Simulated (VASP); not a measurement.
# WSi₂: density of states

WSi₂ (space group I4/mmm, No. 139), a = 3.187 Å and c = 7.773 Å. Computed with LDA in VASP (14 × 14 × 14 k-points). The cell was relaxed with LDA. Zero is the Fermi level.

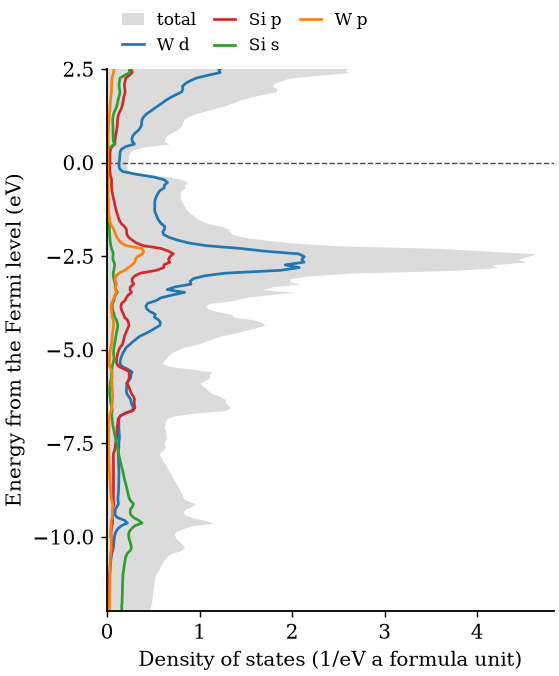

At the Fermi level there are 0.21 states per eV and formula unit; within 0.3 eV of it the states are mostly W d (about 60 %), then Si p (15 %). That is little: over the 2 eV below, the mean is 0.84, so the Fermi level sits in a dip. By $\gamma = \pi^2 k_B^2 N(E_F)/3$ this means an electronic heat capacity of 0.50 mJ/(mol K²) times the temperature, before electron–phonon coupling raises it. The curves by orbital and the shares of the total count only what lies inside spheres round the atoms; the rest lies between them. The run leaves out spin–orbit coupling, which for W splits and shifts bands noticeably.

The run (VASP, SCF and DOS, LDA, Si2W, 3 atoms, k-mesh 14×14×14, cutoff 400 eV) took 76 s on 2 MPI ranks of AMD EPYC 7R43 (Zen 3), shared host.
